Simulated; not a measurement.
# TiFe (Pm-3m): phonon inputs changed

Aim: a phonon run on TiFe (Pm-3m) at the usual settings, then tests of other inputs against it.

Program: an electronic-structure code. Level of theory: DFT PBEsol, scalar-relativistic, plane waves, PAW. Results are calculated unless marked as measured.

### Step 1. Set-up

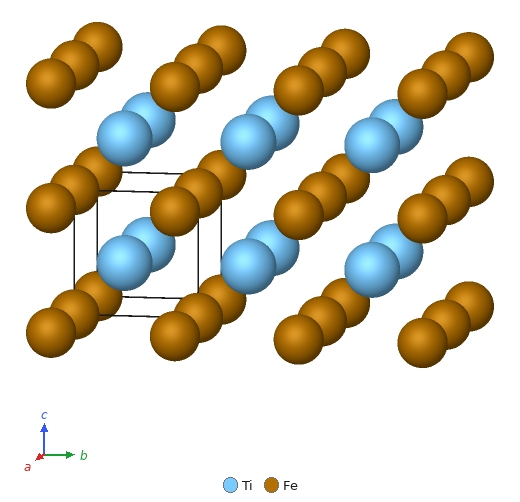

The starting structure, seen slightly off an axis (titanium blue, iron orange). 2×3×2 cells are drawn. Some periodic images of atoms are drawn too.

As a file:

```cif
data_structure
_symmetry_space_group_name_H-M 'Pm-3m'
_symmetry_Int_Tables_number 221
_cell_length_a 2.9161
_cell_length_b 2.9161
_cell_length_c 2.9161
_cell_angle_alpha 90.000
_cell_angle_beta 90.000
_cell_angle_gamma 90.000
_cell_volume 24.80
loop_
_atom_site_label
_atom_site_type_symbol
_atom_site_symmetry_multiplicity
_atom_site_Wyckoff_symbol
_atom_site_fract_x
_atom_site_fract_y
_atom_site_fract_z
_atom_site_occupancy
Ti1 Ti 1 b 0.50000 0.50000 0.50000 1
Fe1 Fe 1 a 0.00000 0.00000 0.00000 1
```

### Step 2. Modes at Γ

The cell comes from relaxations at this level that are not shown. The zone centre comes first: it holds the modes that light can see, as far as symmetry allows. No field response is asked, since the mesh shows no gap.

input.yaml reads:

```yaml
crystal:
  lattice:
    - [2.9160918122, 0.0, 0.0]
    - [0.0, 2.9160918122, 0.0]
    - [0.0, 0.0, 2.9160918122]
  atoms:
    - { symbol: Ti, position: [0.5, 0.5, 0.5] }
    - { symbol: Fe, position: [0.0, 0.0, 0.0] }
kpoints:
  mp_grid: { grid: [16, 16, 16] }
hamiltonian:
  xc: pbesol
scf:
  occupations: { method: methfessel_paxton, width: 0.15 }
output:
  eigenvalues: true
phonons:
  method: dfpt
```

Command:

```sh
dft run input.yaml --threads 4 --pin off --max-ram 7168MiB --backend cpu --events-out ev --progress --plain --runs-dir out
```

Numbers of over 12 decimals in the logs are rounded to 6 here.

What it wrote:

```text
Engine: dft, aarch64-unknown-linux-gnu
Pseudopotentials: kind: paw
Pseudopotential: Ti, paw, valence charge 12, recommended cutoff 420 eV (normal), Ti.paw
Pseudopotential: Fe, paw, valence charge 16, recommended cutoff 420 eV (normal), Fe.paw
Functional definition: PBEsol
  exchange = pbesol_x
  correlation = pbesol_c
Crystal: 2 atoms, lattice volume = 24.797 Å³
Basis set: ecut = 420 eV, 461 PW (Γ), exchange–correlation on 40×40×40 points (8 copies of the dense FFT grid, shifted against one another)
Bands: 18, of which v1, the nominal top of the filled ones, is band 14 counted from 1 (13 counted from 0)
Symmetry: 48 space group operations
k-points: 405 of 4096 (irreducible under 8 space group operations, time reversal used)
Non-local potential: Ti, projectors of the file, l = 0: 3, l = 1: 2, l = 2: 3, l = 3: 1
Non-local potential: Fe, projectors of the file, l = 0: 3, l = 1: 2, l = 2: 3, l = 3: 1
PAW form: soft (Blöchl's): semilocal exchange-correlation on the pseudo side does not see the compensation charge
PAW frozen core: Ti, regenerated for the run's functional, and the local potential with it (the file was generated under x = pbe(κ = 0.804, μ = 0.219515), c = pbe(β = 0.066725))
PAW frozen core: Fe, regenerated for the run's functional, and the local potential with it (the file was generated under x = pbe(κ = 0.804, μ = 0.219515), c = pbe(β = 0.066725))
PAW one-centre angular grid: Ti, 590 points (default); XC on 64 Gauss nodes
PAW one-centre angular grid: Fe, 590 points (default); XC on 64 Gauss nodes
Initial density: superposition of atomic densities (neutral atoms: chi_scale 0, normalization atom), corrected by the library's trained network
Initial wavefunctions: pseudopotential atomic-orbital guess
Functional: x = pbesol(κ = 0.804, μ = 0.123457), c = pbesol(β = 0.046)
SCF iter   1: F=—  HF=-6923.705639 eV  |F-HF|=—  |Δ(HF+E_count)|=         —  Δρ=2.19e-2  dr2=9.57e-2  ethr=1.77e-3  ⟨swp⟩=3.6  Hψ=26435  notcnv=0
preconditioner: auto → none  [metal: Δε(μ)=0.004 eV  Ē_g=3.908 eV  σ=0.150 eV  W_gap=0.02  n_scr=6 (ndim 8)  ℏωp=25.8 eV  f_vac=0.000  D(μ)=0.42/eV (n_scr^D=0)  sad-step TF]
SCF iter   2: F=—  HF=-6923.698269 eV  |F-HF|=—  |Δ(HF+E_count)|=   7.37e-3  S|Δr|=    0.00e0  Δρ=8.37e-3  dr2=1.60e-2  ethr=3.42e-4  ⟨swp⟩=2.0  Hψ=11886  notcnv=0
SCF iter   3: F=—  HF=-6923.697281 eV  |F-HF|=—  |Δ(HF+E_count)|=   9.88e-4  S|Δr|=    0.00e0  Δρ=1.53e-3  dr2=4.93e-4  ethr=5.72e-5  ⟨swp⟩=1.0  Hψ=7290  notcnv=0
SCF iter   4: F=—  HF=-6923.697253 eV  |F-HF|=—  |Δ(HF+E_count)|=   2.84e-5  S|Δr|=    0.00e0  Δρ=2.69e-4  dr2=9.83e-6  ethr=1.76e-6  ⟨swp⟩=2.1  Hψ=8288  notcnv=0
SCF iter   5: F=—  HF=-6923.697261 eV  |F-HF|=—  |Δ(HF+E_count)|=   7.69e-6  S|Δr|=    0.00e0  Δρ=2.36e-5  dr2=1.06e-7  ethr=3.51e-8  ⟨swp⟩=2.0  Hψ=9390  notcnv=0
SCF iter   6: F=—  HF=-6923.697257 eV  |F-HF|=—  |Δ(HF+E_count)|=   3.44e-6  S|Δr|=    0.00e0  Δρ=2.60e-6  dr2=7.05e-10  ethr=3.78e-10  ⟨swp⟩=2.0  Hψ=9660  notcnv=0
SCF iter   7: F=-6923.697257 eV  HF=-6923.697257 eV  |F-HF|=2.73e-12  |Δ(HF+E_count)|=  1.49e-10  S|Δr|=    0.00e0  Δρ=1.90e-7  dr2=3.43e-12  ethr=1.00e-12  ⟨swp⟩=4.0  Hψ=37070  notcnv=0
SCF 1 converged in 7 iterations: F = -6923.697257 eV  dr2 = 3.43e-12
  greatest PAW one-centre occupation: 1.000 electrons in one spin orbital (limit 2), on the Fe atom at site 1 (counted from 0), in its partial waves of l = 0
DFPT response loops at Γ: preconditioner auto → Kerker (q_TF=auto, 2.784 Å⁻¹) (partly filled bands, converged f_vac=0.000); β = 1.00, the filter's whole step (`scf.mixing.beta` (0.50) is not read by the response loops under this deck's `scf.mixing.preconditioner`; to damp them name `kerker` or `kerker_dos`, under which they read `scf.mixing.beta`, and type it under 1.00, their step now; both keys bind the ground state too); Broyden in place of MSR1
SCF converged after 7 iterations
Stability not checked: this state was not tested for a lower state beside it, because cold or Methfessel-Paxton smearing, or corrected tetrahedra, fill the levels in a way that the test cannot read (fill_not_monotonic; see scf.lower_state_search)
Free energy (F): -6923.697257 eV
Harris-Foulkes:  -6923.697257 eV  (|F-HF|=2.73e-12)
Internal energy: -6923.698290 eV  (E = F + TS)
E sigma→0 (E₀):  -6923.697515 eV
Entropy (-TS):   0.001033 eV (0.517 meV/atom)
Fermi energy:    18.132022 eV
--- Per-component energies (eV) ---
  E_band       = -321.446852
  E_kinetic    = 632.384032
  E_local      = -2855.237322  (includes V_loc(G=0)·N_el)
  E_nonlocal   = 223.392330
  E_hartree    = 1210.759525
  E_xc         = -216.987764
  E_vxc        = -277.158346  (∫ρ·V_xc dr)
  E_paw        = -2355.905267  (= ΣΔE_a)
  E_vpaw       = -466.347629  (= ΣTr[D̂ρ^β])
  E_aug_tail   = 0.000935  (compensation charges beyond the density's cutoff)
  E_ewald      = -3562.423345
  E_core_change = 0.318586  (= ΣΔE_core)
  E_smearing   = 0.001033  (= −TS)
  E_closure    = -0.000000  (closes the sum)
  Σ components = -6923.697257   (vs F -6923.697257, Δ=0.00e0)
--- Band table (eV; the first three rows and the last of 405) ---
  k-point 0: bands = [... 10 lower, 14.1449, 17.0802, 17.0802, 17.0802, 19.4591, 19.4591, 21.5112, 21.5112]
  k-point 1: bands = [... 10 lower, 14.1905, 17.0738, 17.0738, 17.0990, 19.4066, 19.4795, 21.3810, 21.3810]
  k-point 2: bands = [... 10 lower, 14.3192, 17.0570, 17.0570, 17.1538, 19.2516, 19.5342, 21.0405, 21.0405]
  k-point 404: bands = [... 10 lower, 15.9250, 16.1058, 16.1058, 16.1058, 18.2090, 18.2090, 21.8319, 21.8319]
--- Phonons (Γ-DFPT): 2 representative perturbations + reference, on 405 of 4096 k-points (Σ response iterations 6) ---
  k mesh reduced under 8 symmetry operations, with k and −k counted as one. Each operation leaves every solved perturbation unchanged. A smaller set is not used because it would not reduce the number of displacements times k-points to solve
  ASR residual: 8.792e-5 → 0.000e0 eV/Å²; symmetrization residual: 9.375e-6 eV/Å²
  ASR residual per site (eV/Å²): 5.37e-5 8.79e-5
  Γ frequencies (cm⁻¹): 0.00 0.00 0.00 251.57 251.57 251.57
  non-analytic LO–TO correction: not included (Born effective charges unavailable; polar crystals: no LO–TO splitting at Γ)
```

Run time: 14 s. Hardware: 4 threads of Arm Neoverse V1, shared host; peak memory 0.89 GiB; 50 s of CPU time.

This run has no spin polarisation, although Fe can carry a moment.

This step gave:

```yaml
volume_per_atom: 12.40 Å³
gap_on_the_k_mesh: 0 eV
sum_rule_residual_before_enforcement: 8.79e-5 eV/Å²
point_group: m-3m
highest_optical_mode_at_the_zone_centre_no_lo_to_term: 251.6 cm⁻¹
lowest_optical_zone_centre_mode: 251.6 cm⁻¹
```

Patterns of degenerate modes are one choice out of their space. Modes at Γ, with each element's share of the kinetic energy:

```
mode  frequency (cm⁻¹)  symmetry  Ti %  Fe %
   1               0.0  acoustic    46    54
   2               0.0  acoustic    46    54
   3               0.0  acoustic    46    54
   4             251.6       T1u    54    46
   5             251.6       T1u    54    46
   6             251.6       T1u    54    46
```

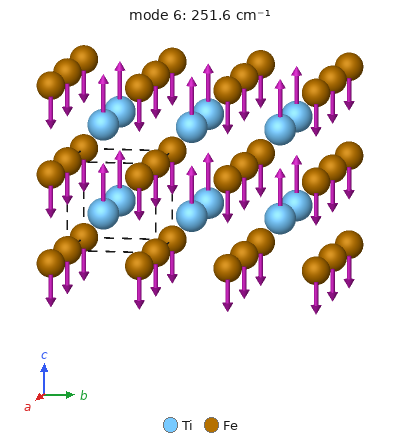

Displacement patterns of mode 6 at Γ; arrows are exaggerated. 2×3×2 cells are drawn. Some periodic images of atoms are drawn too.

Before it was imposed, the acoustic sum rule was missed by 8.8e-5 eV/Å². Small misses are needed for a sound result but don't prove that mesh and cutoff are converged. The lowest optical mode is real, 252 cm⁻¹.

### Step 3. Phonons on a q mesh

Stability and thermal properties need the whole zone. Linear response on a 4×4×4 q mesh gives force constants as far as a supercell of that size would.

input.yaml: that of step 2 with these lines changed.

```diff
@@ -18 +18,8 @@
   method: dfpt
+  qmesh: [4, 4, 4]
+  temperatures: { t_max: 1000, t_step: 50 }
+  qpath:
+    path:
+      - [[0.0, 0.0, 0.0], [0.0, 0.5, 0.0], [0.5, 0.5, 0.0], [0.0, 0.0, 0.0], [0.5, 0.5, 0.5], [0.0, 0.5, 0.0]]
+      - [[0.5, 0.5, 0.5], [0.5, 0.5, 0.0]]
+    npoints: 10
```

What it wrote:

```text
[...]
Crystal: 2 atoms, lattice volume = 24.797 Å³
Basis set: ecut = 420 eV, 461 PW (Γ), exchange–correlation on 40×40×40 points (8 copies of the dense FFT grid, shifted against one another)
Bands: 18, of which v1, the nominal top of the filled ones, is band 14 counted from 1 (13 counted from 0)
Symmetry: 48 space group operations
k-points: 165 of 4096
[...]
SCF iter   1: F=—  HF=-6923.705639 eV  |F-HF|=—  |Δ(HF+E_count)|=         —  Δρ=2.19e-2  dr2=9.57e-2  ethr=1.77e-3  ⟨swp⟩=3.6  Hψ=10770  notcnv=0
[...]
SCF iter   7: F=-6923.697257 eV  HF=-6923.697257 eV  |F-HF|=1.82e-12  |Δ(HF+E_count)|=  1.56e-10  S|Δr|=    0.00e0  Δρ=1.87e-7  dr2=3.24e-12  ethr=1.00e-12  ⟨swp⟩=4.0  Hψ=15081  notcnv=0
SCF 1 converged in 7 iterations: F = -6923.697257 eV  dr2 = 3.24e-12
[...]
iter 1 solved again at ethr=2.91e-9 eV; its pass at ethr=3.10e-3 eV (dr2=8.16e-7 eV) is discarded
[...]
SCF iter   3: F=-6923.697257 eV  HF=-6923.697257 eV  |F-HF|=4.55e-12  |Δ(HF+E_count)|=  9.09e-13  S|Δr|=    0.00e0  Δρ=1.23e-7  dr2=4.10e-12  ethr=1.00e-12  ⟨swp⟩=2.1  Hψ=5968  notcnv=0
SCF 2 converged in 3 iterations: F = -6923.697257 eV  dr2 = 4.10e-12
phonons: the bands overlap, so this run is a metal and interpolates without the dipole-dipole term. If the crystal is really an insulator or semiconductor, its LO-TO splitting is missing
NSCF: frozen V_eff on 165 k-points
[...]
DFPT response loops at q = (0, 0, 0) (fractional): preconditioner auto → Kerker (q_TF=auto, 2.784 Å⁻¹) (partly filled bands, converged f_vac=0.000); β = 1.00, the filter's whole step (`scf.mixing.beta` (0.50) is not read by the response loops under this deck's `scf.mixing.preconditioner`; to damp them name `kerker` or `kerker_dos`, under which they read `scf.mixing.beta`, and type it under 1.00, their step now; both keys bind the ground state too); Broyden in place of MSR1
[...]
SCF converged after 7 iterations
[...]
Free energy (F): -6923.697257 eV
[...]
Internal energy: -6923.698290 eV  (E = F + TS)
E sigma→0 (E₀):  -6923.697515 eV
Entropy (-TS):   0.001033 eV (0.517 meV/atom)
Fermi energy:    18.132022 eV
[...]
--- Band table (eV; the first three rows and the last of 165) ---
  k-point 0: bands = [... 10 lower, 14.1449, 17.0802, 17.0802, 17.0802, 19.4591, 19.4591, 21.5112, 21.5112]
  k-point 1: bands = [... 10 lower, 14.1905, 17.0738, 17.0738, 17.0990, 19.4066, 19.4795, 21.3810, 21.3810]
  k-point 2: bands = [... 10 lower, 14.3192, 17.0570, 17.0570, 17.1538, 19.2516, 19.5342, 21.0405, 21.0405]
  k-point 164: bands = [... 10 lower, 15.9250, 16.1058, 16.1058, 16.1058, 18.2090, 18.2090, 21.8319, 21.8319]
--- Phonons (Γ-DFPT): 2 representative perturbations + reference (Σ response iterations 6) ---
  ASR residual: 8.239e-5 → 0.000e0 eV/Å²; symmetrization residual: 8.657e-6 eV/Å²
  ASR residual per site (eV/Å²): 4.80e-5 8.24e-5
  Γ frequencies (cm⁻¹): 0.00 0.00 0.00 251.57 251.57 251.57
--- Phonons (arbitrary-q DFPT): 10 irreducible q on the 4×4×4 mesh ---
  q = [0.0000, 0.0000, 0.0000] (star 1, of the zone-centre solve; hermiticity 2.89e-6, symmetrization 4.06e-12): -0.00 -0.00 0.00 251.57 251.57 251.57
  q = [0.0000, 0.0000, 0.2500] (star 6, 4 solved perturbations in 4032 linear systems a pass and spin channel, the states on 1296 of 4096 k-point pairs; hermiticity 6.65e-7, symmetrization 9.19e-14): 96.19 96.19 193.08 236.49 236.49 334.29
[...]
q = [0.0000, 0.2500, -0.5000] (star 12, 6 solved perturbations on 1296 of 4096 k-point pairs; hermiticity 5.59e-7, symmetrization 1.79e-8): 168.49 213.22 223.88 228.07 274.22 350.20
[...]
sum rule: each row above includes the acoustic sum rule's correction from the zone centre's row sums; it moved no ω² by more than (0.63 cm⁻¹)²
  mesh force constants: q→R imaginary residual 8.23e-19; ASR residual 8.239e-5 → 0.000e0 eV/Å²; symmetrization residual 1.066e-14 eV/Å²
  interpolated dispersion: 62 rows × 6 modes
  density of states and harmonic sums: on the 24×24×24 q-mesh, interpolated from the force constants of a 4×4×4 supercell (no non-analytic term)
  largest difference from the sums on the solved wave vectors: F 9.64e-3 eV, S 1.37e-5 and C_V 4.02e-6 eV/K
  zero-point energy: 0.089439 eV/cell   skipped modes (ω ≤ 0): 3   left out of the sums: 3.62e-5 of the cell's modes: C_V's classical limit lies that fraction below 3 k_B per atom; for a crystal, a wire or a layer, F and S can be off by more, and a phonons.interpolated_qmesh denser along its periods is the remedy for the sampling
```

It took 7.6 min on 4 threads; peak memory 3.1 GiB.

This step gave:

```yaml
sum_rule_residual_before_enforcement: 8.24e-5 eV/Å²
lowest_frequency_on_the_path: 0 cm⁻¹
highest_frequency_on_the_path_or_at_a_solved_wavevector: 392.7 cm⁻¹
mean_frequency: 240.5 cm⁻¹
debye_temperature_second_moment: 460 K
logarithmic_mean_frequency: 231.7 cm⁻¹
lowest_mode_on_the_q_mesh_acoustic_modes_at_gamma_apart: 96.19 cm⁻¹
zero_point_energy_per_atom: 44.72 meV
heat_capacity_at_300_k: 22.24 J/(mol atoms K)
vibrational_entropy_at_300_k: 23.72 J/(mol atoms K)
```

Frequencies (cm⁻¹) solved at each irreducible wavevector; negative means imaginary. Frequencies by wavevector, by row:

```
q in reciprocal lattice units  star  mode 1  mode 2  mode 3  mode 4  mode 5  mode 6
                        0 0 0     1       0       0       0   251.6   251.6   251.6
                     0 0 0.25     6    96.2    96.2   193.1   236.5   236.5   334.3
                     0 0 -0.5     3   155.6   155.6   210.2   210.2   267.8   392.7
                  0 0.25 0.25    12   131.4   167.1   229.4   233.6   283.6   310.6
                  0 0.25 -0.5    12   168.5   213.2   223.9   228.1   274.2   350.2
                  0 -0.5 -0.5     3   178.2   210.9   241.3   241.3     313     313
               0.25 0.25 0.25     8   195.2   195.2   246.2   274.6   274.6   286.3
               0.25 0.25 -0.5    12   229.1   234.8   241.6   244.4   274.1   325.2
               0.25 -0.5 -0.5     6   247.1     248   252.1   252.1   310.6   310.6
               -0.5 -0.5 -0.5     1   269.6   269.6   269.6   304.1   304.1   304.1
```

Symmetry leaves 10 wavevectors to solve. The lowest mode among them, the acoustic zeros apart, lies at q = (0, 0, 0.25) and is real, 96.2 cm⁻¹.

### Step 4. Test: a key typed from memory

The change under test: a key typed from memory. Against the base run the input also has no q mesh and a cap on SCF iterations.

input.yaml, the sections that differ from step 3:

```yaml
scf:
  occupations: { method: methfessel_paxton, width: 0.15 }
  max_iter: 50
phonons:
  method: dfpt
  eigenvector: [2, 2, 2]
# crystal, kpoints, hamiltonian, output: as in step 3
```

What it wrote:

```text
Error: YAML parse error: error: line 20 column 3: unknown field `eigenvector`, expected one of method, supercell, amplitude, qpath, qmesh, interpolated_qmesh, qpoints, eigenvectors, temperatures, dr2_threshold, exx_dynamical_matrix_threshold, symmetry_images, mixed_precision, dielectric, raman, dynamical_quadrupoles, non_analytic_term, field_mesh, carrier_screening, isolated, response_accuracy, lo_to_directions, rigi [...]
  --> <input>:20:3
   |
18 | phonons:
19 |   method: dfpt
20 |   eigenvector: [2, 2, 2]
   |   ^ unknown field `eigenvector`, expected one of method, supercell, amplitude, qpath, qmesh, interpolated_qmesh, qpoints, eigenvectors, temperatures, dr2_threshold, exx_dynamical_matrix_threshold, symmetry_images, mixed_precision, dielectric, raman, dynamical_quadrupoles, non_analytic_term, field_mesh, carrier_screening, isolated, response_accuracy, lo_to_directions, rigid_motions, displaced_sites, displacement_patterns, masses, electron_phonon_deformation_potentials, third_order, lattice_thermal_conductivity, electrical_resistivity, superconductivity, electron_phonon_force_constants, electron_occupations, carrier_mobility, self_consistent, thermal_expansion, commensurate_couplings
```

Wall time 0.01 s (4 threads); peak memory 0.18 GiB.

The input was rejected at the start.

The program's message: “Error: YAML parse error: error: line 20 column 3: unknown field `eigenvector`, expected one of method, supercell, amplitude, qpath, qmesh, interpolated_qmesh, qpoints, eigenvectors, temperatures, dr2_ …”

A key was misspelt on purpose.

### Step 5. Test: a typed displacement of 0.01 Å

The change under test: a typed displacement of 0.01 Å. A short step drowns in force noise and a long one picks up anharmonic terms. Against the base run the input also has finite displacements, to which this key belongs, in place of linear response, in a 2×2×2 supercell.

input.yaml, the sections that differ from step 4:

```yaml
scf:
  occupations: { method: methfessel_paxton, width: 0.15 }
phonons:
  method: fd
  supercell: [2, 2, 2]
  temperatures: { t_max: 1000, t_step: 50 }
  qpath:
    path:
      - [[0.0, 0.0, 0.0], [0.0, 0.5, 0.0], [0.5, 0.5, 0.0], [0.0, 0.0, 0.0], [0.5, 0.5, 0.5], [0.0, 0.5, 0.0]]
      - [[0.5, 0.5, 0.5], [0.5, 0.5, 0.0]]
    npoints: 10
  amplitude: 0.01
# crystal, kpoints, hamiltonian, output: as in step 4
```

What it wrote:

```text
Engine: dft, aarch64-unknown-linux-gnu
Pseudopotentials: kind: paw
Pseudopotential: Ti, paw, valence charge 12, recommended cutoff 420 eV (normal), Ti.paw
Pseudopotential: Fe, paw, valence charge 16, recommended cutoff 420 eV (normal), Fe.paw
Functional definition: PBEsol
  exchange = pbesol_x
  correlation = pbesol_c
Crystal: 16 atoms, lattice volume = 198.378 Å³
Basis set: ecut = 420 eV, 3887 PW (Γ), exchange–correlation on 80×80×80 points (8 copies of the dense FFT grid, shifted against one another)
Bands: 144, of which v1, the nominal top of the filled ones, is band 112 counted from 1 (111 counted from 0)
Symmetry: 384 space group operations
k-points: 35 of 512
Non-local potential: Ti, projectors of the file, l = 0: 3, l = 1: 2, l = 2: 3, l = 3: 1
Non-local potential: Fe, projectors of the file, l = 0: 3, l = 1: 2, l = 2: 3, l = 3: 1
PAW form: soft (Blöchl's): semilocal exchange-correlation on the pseudo side does not see the compensation charge
PAW frozen core: Ti, regenerated for the run's functional, and the local potential with it (the file was generated under x = pbe(κ = 0.804, μ = 0.219515), c = pbe(β = 0.066725))
PAW frozen core: Fe, regenerated for the run's functional, and the local potential with it (the file was generated under x = pbe(κ = 0.804, μ = 0.219515), c = pbe(β = 0.066725))
PAW one-centre angular grid: Ti, 590 points (default); XC on 64 Gauss nodes
PAW one-centre angular grid: Fe, 590 points (default); XC on 64 Gauss nodes
Initial density: handed on by an earlier stage of this run
Initial wavefunctions: those handed on with the density
Functional: x = pbesol(κ = 0.804, μ = 0.123457), c = pbesol(β = 0.046)
SCF iter   1: F=—  HF=-55389.578057 eV  |F-HF|=—  |Δ(HF+E_count)|=         —  Δρ=3.48e-7  dr2=1.76e-10  ethr=4.46e-12  ⟨swp⟩=3.0  Hψ=12702  notcnv=0
preconditioner: auto → Kerker (q_TF=auto, 2.784 Å⁻¹)  [metal: Δε(μ)=0.063 eV  Ē_g=3.871 eV  σ=0.150 eV  W_gap=0.33  n_scr=80 (ndim 8)  ℏωp=25.8 eV  f_vac=0.000  D(μ)=3.73/eV (n_scr^D=18)]
SCF iter   2: F=-55389.578057 eV  HF=-55389.578057 eV  |F-HF|=2.18e-11  |Δ(HF+E_count)|=  1.46e-11  S|Δr|=    0.00e0  Δρ=1.10e-7  dr2=1.56e-11  ethr=1.00e-12  ⟨swp⟩=3.3  Hψ=10649  notcnv=0
SCF 1 converged in 2 iterations: F = -55389.578057 eV  dr2 = 1.56e-11
[...]
Bands: 18, of which v1, the nominal top of the filled ones, is band 14 counted from 1 (13 counted from 0)
Symmetry: 48 space group operations
k-points: 165 of 4096
[...]
SCF 2 converged in 2 iterations: F = -6923.697257 eV  dr2 = 4.77e-11
[...]
phonons: the bands overlap, so this run is a metal and interpolates without the dipole-dipole term. If the crystal is really an insulator or semiconductor, its LO-TO splitting is missing
Symmetry: 6 space group operations
k-points: 65 of 512 (time reversal used)
[...]
SCF 3 converged in 8 iterations: F = -55389.577500 eV  dr2 = 7.31e-12
[...]
```

Wall time 85 s (4 threads); peak memory 2 GiB.

The run was cut off at its time limit.

The program's message: “Warning: RAYON”

(Continued in part 2 of 2.)

[Logs are printed without paths, hosts, clocks, repeated set-up lines and the standing remarks that a program may print on its own settings, such as how far it seeks lower states.]

[Hosts, paths, dates, database ids (printed as entryN), source tags and the programs' standing remarks are cut or masked in the printed files.]
